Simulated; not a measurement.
The Im polarisability per area against photon energy computed for CaH2S2 (model structure).

Method: DFT, PBE, plane-wave PAW, default files, scalar-relativistic, independent-particle optical response without local fields. Run with response mesh 12×12×1, line width 0.15 eV, cutoff 420 eV, fixed occupations, geometry relaxed. Values taken over the cell's volume include its vacuum. Excitons and phonon-assisted transitions are missing, and so are local fields; PBE gaps are as a rule too small, which pulls the onset down and the polarisability up.

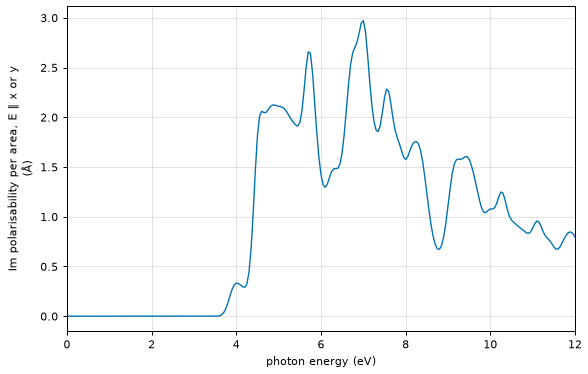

Im polarisability per area, E ∥ x or y against photon energy.

Question: Read off the main features.

Light drives vertical transitions, so the absorption sets in only above the least direct gap, 3.85 eV, apart from the broadening. The most distinct maxima of the Im polarisability per area, E ∥ x or y lie at 5.70, 7.00, 7.55 and 9.45 eV, the highest at 7 eV. It passes 3 % of its top at 3.8 eV.

The Im polarisability per area, E ∥ x or y has structure finer than the step of the table below, so its rows give means over 0.5 eV, whole bins alone (the curve runs from 0 to 12 eV). Peaks (eV: height): 5.70: 2.66, 7.00: 2.97, 7.55: 2.28, 9.45: 1.60.

Table of Im polarisability per area, E ∥ x or y by photon energy; means over each step:

| photon energy (eV) | Im polarisability per area, E ∥ x or y (Å) |
| --- | --- |
| 3.0 | 0 |
| 3.5 | 0.00886 |
| 4.0 | 0.268 |
| 4.5 | 1.48 |
| 5.0 | 2.10 |
| 5.5 | 2.15 |
| 6.0 | 1.69 |
| 6.5 | 1.84 |
| 7.0 | 2.65 |
| 7.5 | 2.05 |
| 8.0 | 1.69 |
| 8.5 | 1.23 |
| 9.0 | 1.12 |
| 9.5 | 1.49 |
| 10.0 | 1.10 |
| 10.5 | 1.02 |
| 11.0 | 0.886 |
| 11.5 | 0.739 |

Cost of the run (SCF and optical response, PBE, CaH2S2, 5 atoms, k-mesh 7×7×1, cutoff 420 eV, dense mesh 12×12×1): 21 s of wall time on 4 threads of Intel Xeon Platinum 8488C (Sapphire Rapids), shared host.

[Hosts, paths, dates, database ids (printed as entryN), source tags and the programs' standing remarks are cut or masked in the printed files.]
